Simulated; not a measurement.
# Geometry relaxation, with input and output: Si8N (part 1 of 3)

The run: geometry relaxation of Si8N (slab, 9 atoms in the cell). Method and program: DFT PBEsol, scalar-relativistic, plane waves, PAW, spin-polarised.

The structure derives from an entry of the Crystallography Open Database. The input holds or restrains some coordinates. Forces given for the steps count only the free coordinates. It belongs to a series of runs on one base structure; here: N put at a bridge Si-Si site. Figures and captions count atoms from 1; the log counts them from 0 in places.

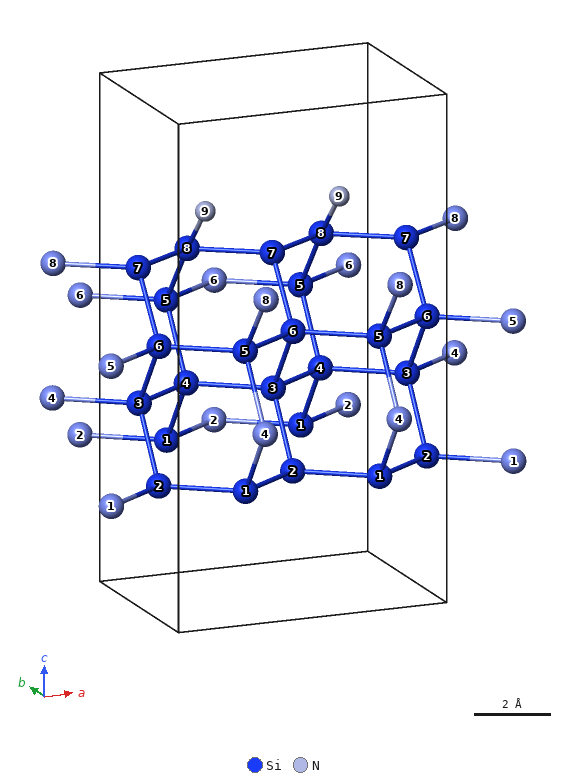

Fig. 1: The structure as given in the input (ball-and-stick view of the 2 × 1 repeat of the cell, with the vacuum cut short, seen slightly off an axis; neighbours outside the cell are drawn fainter; atoms are numbered from 1 in the order of the input). An atom can appear more than once, as a periodic image.

## Key numbers

```tsv
quantity	value
outcome	converged under the restraints of the input
electrons treated	37
free energy	−5345.4256 eV
work function, top face	4.88 eV
work function, bottom face	4.84 eV
Fermi energy	−1.260 eV
gap on the k-point mesh	none (metallic)
net moment of the cell	0.00 μB
integrated absolute moment	0.00 μB
final volume	516.85 Å³
work function (upper face)	4.88 eV
largest force (length of the vector) at the end, held atoms and coordinates included	0.779 eV/Å
hardware	2 threads of Intel Xeon (Granite Rapids), 32 GiB of memory available, shared host
wall time	6.4 min (CPU time 12 min)
peak memory	1 GiB
```

## Remarks

The electronic state found may not be the lowest one. Notes on the run: a screening estimate came out negative during mixing; some starting moments were not kept.

## Input
```yaml
crystal:
  lattice:
    - [3.8417168286, 0.0, 0.0]
    - [0.0, 5.4330080418, 0.0]
    - [0.0, 0.0, 24.7625752429]
  atoms:
    - { symbol: Si, position: [0.5, 0.0, 0.3432599363] }
    - { symbol: Si, position: [0.0, 0.25, 0.3432599363] }
    - { symbol: Si, position: [0.0, 0.5, 0.4208309642] }
    - { symbol: Si, position: [0.5, 0.75, 0.4208309642] }
    - { symbol: Si, position: [0.5, 0.0046465373, 0.4984925577] }
    - { symbol: Si, position: [0.0, 0.2453534627, 0.4984925577] }
    - { symbol: Si, position: [0.0, 0.5106580662, 0.5707854222] }
    - { symbol: Si, position: [0.5, 0.7393419338, 0.5707854222] }
    - { symbol: "N", position: [0.5, 0.5106580662, 0.6248993415], spin: 3.0 }
basis:
  ecutwfc: 420
kpoints:
  mp_grid: { grid: [8, 6, 1] }
hamiltonian:
  xc: pbesol
scf:
  occupations: { method: gaussian, width: 0.05 }
output:
  forces: true
  eigenvalues: true
  populations: true
  write_density: true
  write_potential: true
  elf: true
  volumetric_format: npy
magnetization:
  spin_polarized: true
relax:
  adjacent_minimum: "off"
  f_tol: 0.03
  max_steps: 70
  constraints: [{ sites: [0, 1, 2, 3] }]
efield:
  axis: 3
  dipole_correction: true
  ramp_width: 0.04
```

Command:
```bash
dft run input.yaml --threads 2 --pin off --max-ram 5120MiB --backend cpu --events-out ev --progress --plain --runs-dir out
```

## Output
```
Engine: dft, x86_64-unknown-linux-gnu
Pseudopotentials: kind: paw
Pseudopotential: Si, paw, valence charge 4, recommended cutoff 420 eV (normal), Si.paw
Pseudopotential: N, paw, valence charge 5, recommended cutoff 420 eV (normal), N.paw
Functional definition: PBEsol
  exchange = pbesol_x
  correlation = pbesol_c
Crystal: 9 atoms, lattice volume = 516.846 Å³
Basis set: ecut = 420 eV, 10101 PW (Γ), exchange–correlation on 54×80×360 points (8 copies of the dense FFT grid, shifted against one another)
Bands: 29, of which v1, the nominal top of the filled ones, is band 19 counted from 1 (18 counted from 0)
Symmetry: 2 space group operations
k-points: 20 of 48 (time reversal used)
Non-local potential: Si, projectors of the file, l = 0: 2, l = 1: 2, l = 2: 2
Non-local potential: N, projectors of the file, l = 0: 2, l = 1: 2, l = 2: 1
PAW form: soft (Blöchl's): semilocal exchange-correlation on the pseudo side does not see the compensation charge
PAW frozen core: Si, regenerated for the run's functional, and the local potential with it (the file was generated under x = pbe(κ = 0.804, μ = 0.2195149727645171), c = pbe(β = 0.06672455060314922))
PAW frozen core: N, regenerated for the run's functional, and the local potential with it (the file was generated under x = pbe(κ = 0.804, μ = 0.2195149727645171), c = pbe(β = 0.06672455060314922))
PAW one-centre angular grid: Si, 110 points (default); XC on 64 Gauss nodes
PAW one-centre angular grid: N, 110 points (default); XC on 64 Gauss nodes
Initial density: superposition of atomic densities (neutral atoms: chi_scale 0, normalization atom)
Starting moments: Σ|m| = 3 μB on 1 of 9 sites
Initial wavefunctions: pseudopotential atomic-orbital guess
Functional: x = pbesol(κ = 0.804, μ = 0.12345679012345678), c = pbesol(β = 0.046)
SCF iter   1: F=—  HF=-5343.808869 eV  |F-HF|=—  |Δ(HF+E_count)|=         —  Δρ=3.09e-2 (↑1.61e-2 ↓3.09e-2)  dr2=1.09e1  dr2_m=1.66e0  M=1.247 μB ∫|m|=1.705 μB  β_m=0.30  ethr=3.10e-3  p=0.000 e·Å  D=2.52e-8 V/Å  ΔV_dip=-0.00 eV  dr2_dipole=2.18e0  V_vac-E_F(+/−)=6.42/6.42 eV  ⟨swp⟩=10.5  Hψ=8202  notcnv=0  defer=4
efield: sawtooth ramp at fractional position 0.9641 (placed from the atoms, in the widest stretch of the axis that holds none; the zero of the levels goes with the place), width 0.0400; the density the first Hamiltonian is built on has a dipole p = 0.000 e·Å; the dipole correction subtracts the counter field D = 2.52e-8 V/Å, which shifts the + side's vacuum level by -0.00 eV against the − side's; the planar-averaged density in the ramp window peaks in size at 6.7e-8 e/Å³
preconditioner: auto → LDOS  [metal: Δε(μ)=0.011 eV  Ē_g=7.871 eV  σ=0.050 eV  W_gap=0.13  n_scr=44 (ndim 8)  ℏωp=9.8 eV  f_vac=0.572  D(μ)=7.73/eV (n_scr^D=32)]
spin=Collinear: LDOS preconditioning applied to the charge; magnetization (m = ρ↑ − ρ↓) channel mixes plain (no charge-response kernel on spin).
SCF iter   2: F=—  HF=-5343.630479 eV  |F-HF|=—  |Δ(HF+E_count)|=   1.78e-1  Δρ=2.32e-2 (↑1.11e-2 ↓2.32e-2)  dr2=7.02e0  dr2_m=9.52e-1  M=1.148 μB ∫|m|=1.558 μB  β_m=0.30  ethr=3.10e-3  p=0.007 e·Å  D=2.41e-3 V/Å  ΔV_dip=-0.06 eV  dr2_dipole=1.91e0  V_vac-E_F(+/−)=6.10/6.16 eV  ⟨swp⟩=2.5  Hψ=2091  notcnv=0  defer=116  κ⁻¹=1.0e0(r=1)
SCF iter   3: F=—  HF=-5343.315853 eV  |F-HF|=—  |Δ(HF+E_count)|=   3.15e-1  Δρ=1.55e-2 (↑1.55e-2 ↓9.92e-3)  dr2=1.11e0  dr2_m=6.83e-1  M=0.661 μB ∫|m|=1.218 μB  β_m=0.30  ethr=3.10e-3  p=-0.035 e·Å  D=-1.21e-2 V/Å  ΔV_dip=0.30 eV  dr2_dipole=5.92e-2  V_vac-E_F(+/−)=5.64/5.34 eV  ⟨swp⟩=3.0  Hψ=2286  notcnv=0  defer=116  κ⁻¹=2.3e-2(r=2)
SCF iter   4: F=—  HF=-5343.435928 eV  |F-HF|=—  |Δ(HF+E_count)|=   1.20e-1  Δρ=1.07e-2 (↑8.75e-3 ↓1.07e-2)  dr2=3.68e-1  dr2_m=4.25e-1  M=0.613 μB ∫|m|=1.118 μB  β_m=0.30  ethr=3.00e-3  p=-0.042 e·Å  D=-1.48e-2 V/Å  ΔV_dip=0.37 eV  dr2_dipole=6.44e-2  V_vac-E_F(+/−)=5.85/5.48 eV  ⟨swp⟩=2.2  Hψ=1843  notcnv=0  defer=143  κ⁻¹=3.5e-3(r=3)
SCF iter   5: F=—  HF=-5343.524023 eV  |F-HF|=—  |Δ(HF+E_count)|=   8.81e-2  Δρ=7.73e-3 (↑7.73e-3 ↓7.52e-3)  dr2=5.47e-2  dr2_m=2.73e-1  M=0.557 μB ∫|m|=1.015 μB  β_m=0.30  ethr=9.94e-4  p=-0.088 e·Å  D=-3.09e-2 V/Å  ΔV_dip=0.76 eV  dr2_dipole=2.02e-4  V_vac-E_F(+/−)=5.96/5.20 eV  ⟨swp⟩=2.5  Hψ=1557  notcnv=0  defer=150  κ⁻¹=1.5e-3(r=4)
SCF iter   6: F=—  HF=-5343.606901 eV  |F-HF|=—  |Δ(HF+E_count)|=   8.29e-2  Δρ=6.86e-3 (↑6.86e-3 ↓5.80e-3)  dr2=6.93e-2  dr2_m=1.88e-1  M=0.521 μB ∫|m|=0.922 μB  β_m=0.30  ethr=1.48e-4  p=-0.108 e·Å  D=-3.78e-2 V/Å  ΔV_dip=0.94 eV  dr2_dipole=1.67e-2  V_vac-E_F(+/−)=5.97/5.03 eV  ⟨swp⟩=2.5  Hψ=1788  notcnv=0  defer=151  κ⁻¹=3.0e-4(r=5)
SCF iter   7: F=—  HF=-5343.660704 eV  |F-HF|=—  |Δ(HF+E_count)|=   5.38e-2  Δρ=5.26e-3 (↑5.26e-3 ↓5.15e-3)  dr2=1.56e-2  dr2_m=1.28e-1  M=0.513 μB ∫|m|=0.854 μB  β_m=0.30  ethr=1.48e-4  p=-0.113 e·Å  D=-3.96e-2 V/Å  ΔV_dip=0.98 eV  dr2_dipole=3.38e-3  V_vac-E_F(+/−)=5.95/4.97 eV  ⟨swp⟩=1.8  Hψ=1403  notcnv=0  defer=144  κ⁻¹=8.5e-6(r=6)
SCF iter   8: F=—  HF=-5343.697965 eV  |F-HF|=—  |Δ(HF+E_count)|=   3.73e-2  Δρ=4.39e-3 (↑4.39e-3 ↓4.27e-3)  dr2=9.58e-3  dr2_m=8.86e-2  M=0.502 μB ∫|m|=0.796 μB  β_m=0.30  ethr=4.22e-5  p=-0.118 e·Å  D=-4.14e-2 V/Å  ΔV_dip=1.03 eV  dr2_dipole=2.62e-3  V_vac-E_F(+/−)=5.96/4.94 eV  ⟨swp⟩=2.2  Hψ=1865  notcnv=0  defer=142  κ⁻¹=3.9e-6(r=7)
SCF iter   9: F=—  HF=-5343.723998 eV  |F-HF|=—  |Δ(HF+E_count)|=   2.60e-2  Δρ=3.78e-3 (↑3.78e-3 ↓3.50e-3)  dr2=1.00e-2  dr2_m=6.26e-2  M=0.491 μB ∫|m|=0.745 μB  β_m=1.00  ethr=2.59e-5  p=-0.120 e·Å  D=-4.19e-2 V/Å  ΔV_dip=1.04 eV  dr2_dipole=3.15e-3  V_vac-E_F(+/−)=5.96/4.93 eV  ⟨swp⟩=2.1  Hψ=1885  notcnv=0  defer=141
Mixer restart at iter 9: flushing history
spin-set hold released at iteration 9 (site moments contracting): the magnetisation degrees of freedom join the quasi-Newton model from the next iteration; the mixer history was flushed
SCF iter  10: F=—  HF=-5343.764134 eV  |F-HF|=—  |Δ(HF+E_count)|=   4.01e-2  Δρ=1.80e-3 (↑1.80e-3 ↓1.49e-3)  dr2=2.88e-2  dr2_m=1.24e-2  M=0.451 μB ∫|m|=0.615 μB  β_m=0.43  ethr=2.59e-5  p=-0.120 e·Å  D=-4.20e-2 V/Å  ΔV_dip=1.04 eV  dr2_dipole=9.27e-3  V_vac-E_F(+/−)=5.95/4.91 eV  ⟨swp⟩=2.2  Hψ=1980  notcnv=0  defer=141
density mixer auto → msr1: a metal under ldos (density of states about μ 0.93 of a free-electron gas's, 44 screened modes)
SCF iter  11: F=—  HF=-5343.774804 eV  |F-HF|=—  |Δ(HF+E_count)|=   1.07e-2  Δρ=1.51e-3 (↑1.51e-3 ↓1.34e-3)  dr2=1.66e-2  dr2_m=9.29e-3  M=0.443 μB ∫|m|=0.576 μB  β_m=0.72  ethr=2.59e-5  p=-0.120 e·Å  D=-4.20e-2 V/Å  ΔV_dip=1.04 eV  dr2_dipole=5.38e-3  V_vac-E_F(+/−)=5.95/4.91 eV  ⟨swp⟩=2.2  Hψ=1593  notcnv=0  defer=141
SCF iter  12: F=—  HF=-5343.792949 eV  |F-HF|=—  |Δ(HF+E_count)|=   1.81e-2  Δρ=6.40e-4 (↑3.25e-4 ↓6.40e-4)  dr2=2.93e-3  dr2_m=1.03e-3  M=0.343 μB ∫|m|=0.373 μB  β_m=0.86  ethr=2.59e-5  p=-0.119 e·Å  D=-4.18e-2 V/Å  ΔV_dip=1.03 eV  dr2_dipole=1.10e-3  V_vac-E_F(+/−)=5.96/4.92 eV  ⟨swp⟩=2.4  Hψ=2050  notcnv=0  defer=147
SCF iter  13: F=—  HF=-5343.793972 eV  |F-HF|=—  |Δ(HF+E_count)|=   1.02e-3  Δρ=4.73e-4 (↑2.44e-4 ↓4.73e-4)  dr2=2.02e-3  dr2_m=5.78e-4  M=0.312 μB ∫|m|=0.334 μB  β_m=0.93  ethr=7.92e-6  p=-0.120 e·Å  D=-4.21e-2 V/Å  ΔV_dip=1.04 eV  dr2_dipole=7.86e-4  V_vac-E_F(+/−)=5.96/4.92 eV  ⟨swp⟩=2.2  Hψ=1608  notcnv=0  defer=150
SCF iter  14: F=—  HF=-5343.795504 eV  |F-HF|=—  |Δ(HF+E_count)|=   1.53e-3  Δρ=2.72e-4 (↑1.75e-4 ↓2.72e-4)  dr2=3.47e-4  dr2_m=1.99e-4  M=0.234 μB ∫|m|=0.247 μB  β_m=0.88  ethr=5.46e-6  p=-0.121 e·Å  D=-4.25e-2 V/Å  ΔV_dip=1.05 eV  dr2_dipole=9.36e-5  V_vac-E_F(+/−)=5.97/4.92 eV  ⟨swp⟩=2.0  Hψ=1735  notcnv=0  defer=150
SCF iter  15: F=—  HF=-5343.796159 eV  |F-HF|=—  |Δ(HF+E_count)|=   6.55e-4  Δρ=1.18e-4 (↑9.11e-5 ↓1.18e-4)  dr2=9.53e-5  dr2_m=4.89e-5  M=0.172 μB ∫|m|=0.179 μB  β_m=0.94  ethr=9.38e-7  p=-0.122 e·Å  D=-4.29e-2 V/Å  ΔV_dip=1.06 eV  dr2_dipole=2.91e-5  V_vac-E_F(+/−)=5.98/4.91 eV  ⟨swp⟩=2.2  Hψ=1813  notcnv=0  defer=150
SCF iter  16: F=—  HF=-5343.796383 eV  |F-HF|=—  |Δ(HF+E_count)|=   2.23e-4  Δρ=6.14e-5 (↑6.06e-5 ↓6.14e-5)  dr2=3.73e-5  dr2_m=1.64e-5  M=0.126 μB ∫|m|=0.130 μB  β_m=0.97  ethr=2.58e-7  p=-0.123 e·Å  D=-4.30e-2 V/Å  ΔV_dip=1.06 eV  dr2_dipole=9.08e-6  V_vac-E_F(+/−)=5.98/4.91 eV  ⟨swp⟩=2.4  Hψ=1854  notcnv=0  defer=148
SCF iter  17: F=—  HF=-5343.796502 eV  |F-HF|=—  |Δ(HF+E_count)|=   1.19e-4  Δρ=3.26e-5 (↑3.26e-5 ↓3.04e-5)  dr2=5.75e-6  dr2_m=3.93e-6  M=0.081 μB ∫|m|=0.084 μB  β_m=0.97  ethr=6.08e-8  p=-0.123 e·Å  D=-4.30e-2 V/Å  ΔV_dip=1.06 eV  dr2_dipole=2.00e-7  V_vac-E_F(+/−)=5.98/4.91 eV  ⟨swp⟩=24.5  Hψ=15133  notcnv=0
SCF iter  18: F=—  HF=-5343.796539 eV  |F-HF|=—  |Δ(HF+E_count)|=   3.66e-5  Δρ=1.87e-5 (↑1.71e-5 ↓1.87e-5)  dr2=2.02e-6  dr2_m=1.35e-6  M=0.053 μB ∫|m|=0.055 μB  β_m=0.99  ethr=1.56e-8  p=-0.123 e·Å  D=-4.30e-2 V/Å  ΔV_dip=1.07 eV  dr2_dipole=3.48e-7  V_vac-E_F(+/−)=5.98/4.91 eV  ⟨swp⟩=16.1  Hψ=12472  notcnv=0
SCF iter  19: F=—  HF=-5343.796552 eV  |F-HF|=—  |Δ(HF+E_count)|=   1.29e-5  Δρ=1.34e-5 (↑1.25e-5 ↓1.34e-5)  dr2=4.72e-7  dr2_m=7.45e-7  M=0.037 μB ∫|m|=0.039 μB  β_m=0.99  ethr=5.47e-9  p=-0.123 e·Å  D=-4.30e-2 V/Å  ΔV_dip=1.06 eV  dr2_dipole=1.36e-10  V_vac-E_F(+/−)=5.97/4.91 eV  ⟨swp⟩=14.8  Hψ=10735  notcnv=0
SCF iter  20: F=—  HF=-5343.796560 eV  |F-HF|=—  |Δ(HF+E_count)|=   8.48e-6  Δρ=1.00e-5 (↑1.00e-5 ↓9.52e-6)  dr2=1.71e-7  dr2_m=4.35e-7  M=0.024 μB ∫|m|=0.026 μB  β_m=1.00  ethr=1.28e-9  p=-0.123 e·Å  D=-4.30e-2 V/Å  ΔV_dip=1.06 eV  dr2_dipole=2.85e-8  V_vac-E_F(+/−)=5.97/4.91 eV  ⟨swp⟩=15.2  Hψ=10519  notcnv=0
SCF iter  21: F=—  HF=-5343.796563 eV  |F-HF|=—  |Δ(HF+E_count)|=   3.09e-6  Δρ=8.57e-6 (↑8.38e-6 ↓8.57e-6)  dr2=1.08e-7  dr2_m=3.26e-7  M=0.019 μB ∫|m|=0.022 μB  β_m=1.00  ethr=4.62e-10  p=-0.123 e·Å  D=-4.30e-2 V/Å  ΔV_dip=1.06 eV  dr2_dipole=1.43e-8  V_vac-E_F(+/−)=5.97/4.91 eV  ⟨swp⟩=13.8  Hψ=10073  notcnv=0
SCF iter  22: F=—  HF=-5343.796569 eV  |F-HF|=—  |Δ(HF+E_count)|=   6.28e-6  Δρ=6.37e-6 (↑6.37e-6 ↓4.54e-6)  dr2=1.74e-7  dr2_m=1.25e-7  M=0.005 μB ∫|m|=0.012 μB  β_m=1.00  ethr=2.93e-10  p=-0.123 e·Å  D=-4.30e-2 V/Å  ΔV_dip=1.06 eV  dr2_dipole=3.00e-10  V_vac-E_F(+/−)=5.97/4.91 eV  ⟨swp⟩=15.9  Hψ=11010  notcnv=0
SCF iter  23: F=—  HF=-5343.796571 eV  |F-HF|=—  |Δ(HF+E_count)|=   1.48e-6  Δρ=4.36e-6 (↑4.36e-6 ↓2.99e-6)  dr2=1.11e-7  dr2_m=5.36e-8  M=0.003 μB ∫|m|=0.007 μB  β_m=1.00  ethr=2.93e-10  p=-0.123 e·Å  D=-4.30e-2 V/Å  ΔV_dip=1.06 eV  dr2_dipole=1.70e-8  V_vac-E_F(+/−)=5.97/4.91 eV  ⟨swp⟩=14.1  Hψ=10341  notcnv=0
SCF iter  24: F=—  HF=-5343.796572 eV  |F-HF|=—  |Δ(HF+E_count)|=   7.16e-7  Δρ=2.35e-6 (↑2.25e-6 ↓2.35e-6)  dr2=4.89e-8  dr2_m=1.87e-8  M=0.001 μB ∫|m|=0.003 μB  β_m=0.98  ethr=2.93e-10  p=-0.123 e·Å  D=-4.30e-2 V/Å  ΔV_dip=1.06 eV  dr2_dipole=8.81e-10  V_vac-E_F(+/−)=5.97/4.91 eV  ⟨swp⟩=13.8  Hψ=9965  notcnv=0
SCF iter  25: F=—  HF=-5343.796572 eV  |F-HF|=—  |Δ(HF+E_count)|=   1.54e-7  Δρ=1.60e-6 (↑1.60e-6 ↓1.40e-6)  dr2=1.18e-8  dr2_m=9.95e-9  M=0.000 μB ∫|m|=0.002 μB  β_m=0.99  ethr=1.32e-10  p=-0.123 e·Å  D=-4.30e-2 V/Å  ΔV_dip=1.06 eV  dr2_dipole=3.18e-9  V_vac-E_F(+/−)=5.97/4.91 eV  ⟨swp⟩=11.9  Hψ=8402  notcnv=0
SCF iter  26: F=-5343.796572 eV  HF=-5343.796572 eV  |F-HF|=8.18e-9  |Δ(HF+E_count)|=   8.33e-8  Δρ=9.95e-7 (↑9.69e-7 ↓9.95e-7)  dr2=8.77e-9  dr2_m=4.22e-9  M=-0.000 μB ∫|m|=0.001 μB  ethr=3.19e-11  p=-0.123 e·Å  D=-4.30e-2 V/Å  ΔV_dip=1.06 eV  dr2_dipole=1.81e-9  V_vac-E_F(+/−)=5.97/4.91 eV  ⟨swp⟩=11.9  Hψ=8110  notcnv=0
WARN: the starting moments were not kept: the SCF closed with an absolute magnetisation of 1.0e-3 μB, where they sum to 3 μB in size (1 site). That is at most 0.1 of that sum. Measured as dr2_m measures the in/out step, that magnetisation stands 7.6e-8 eV from none, at or under the dr2_threshold of 2.3e-5 eV: it is no larger than a step whose dr2_m would equal this threshold. The system may hold no moment; this SCF shows only that its start led to no more than that. To try another start: raise the starting moments (crystal.atoms[].spin, magnetization.per_species, magnetization.initial_magnetization, or on a non-collinear deck that types none of these the spinor_matrix: blocks that start its atoms; where the total moment is fixed, keep their sum and leave initial_magnetization as it is; typed ones take the place of any that the run laid by itself, positive ones on a crystal's lanthanoids without a Hubbard term where scf.initial_density.shell_occupations: [] is typed) or, if the notice of its spin-set hold's release reads "site moments contracting" or "site moments show no strong build", lengthen the hold (scf.mixing.spin_hold: { on: { confirm: 4 } }). Each may lead to a state that holds a moment. A second SCF, from the converged charge density, with the starting moments and any scf.initial_density.shell_occupations laid on it anew, would have followed, and was not run: the deck does not ask for one (magnetization.retry_lost_moments is false, the default). To let it run, set magnetization.retry_lost_moments: true and run the deck again, where that key's refused combinations let it; where memory then withholds it, that run's warning says so.
SCF 1 converged in 26 iterations: F = -5343.796572 eV  dr2 = 8.77e-9
  greatest PAW one-centre occupation: 0.834 electrons in one spin orbital (limit 2), on the N atom at site 8 (counted from 0), in its partial waves of l = 0
relax step   1: F+E_penalty+E_count = -5343.79657190 eV  Δ(F+E_penalty+E_count) = +0.000e0 eV  max|allowed force component| = 3.236e0 eV/Å  Δτ_max = 0.0000 Å  (26 SCF iters, dr2 threshold 2.25e-5 eV, accepted)
Initial density: handed on by an earlier stage of this run
Starting moments: Σ|m| = 3 μB on 1 of 9 sites; this step starts from the density that it was given
Initial wavefunctions: those handed on with the density
iter 1 solved again at ethr=1.63e-3 eV; its pass at ethr=3.10e-3 eV (dr2=6.04e-1 eV) is discarded
```
